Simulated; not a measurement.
# How much light does one layer of MgCl₂ absorb?

A sheet of MgCl₂, a = 3.673 Å in the plane. Its cell was built from a single layer of CoCl₂, with all Co replaced by Mg. The run used LDA, for independent particles, on a mesh of 16 × 16 × 1 k-points, with Gaussian lines of 0.25 eV full width. The curve is for a free sheet in a vacuum, with light falling on it at a right angle.

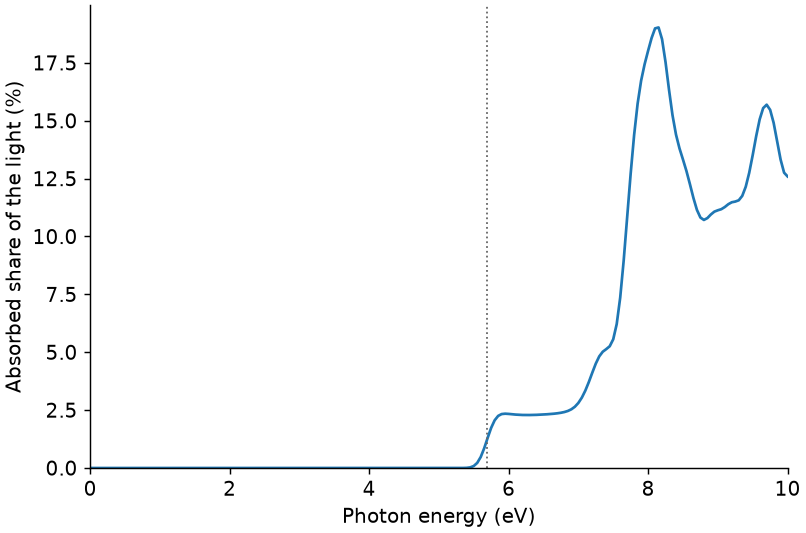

The dotted line marks the smallest vertical gap on the mesh, 5.69 eV. In the range drawn absorption is strongest at 8.2 eV, where the sheet takes up 19.0 % of the light.

The attraction between electron and hole, which binds excitons especially strongly in sheets, is left out. Local fields are left out too. LDA as a rule gives too small a gap, which the missing attraction, strong in sheets, offsets in part. Whether the sheet is stable in this form isn't tested.

Values given without a source come from calculations.

Cost of the run (SCF and optical response, LDA, MgCl2, 3 atoms, k-mesh 8×8×1, cutoff 420 eV, dense mesh 16×16×1): 8.1 s of wall time on 4 threads of AMD EPYC 9R45 (Zen 5), shared host.
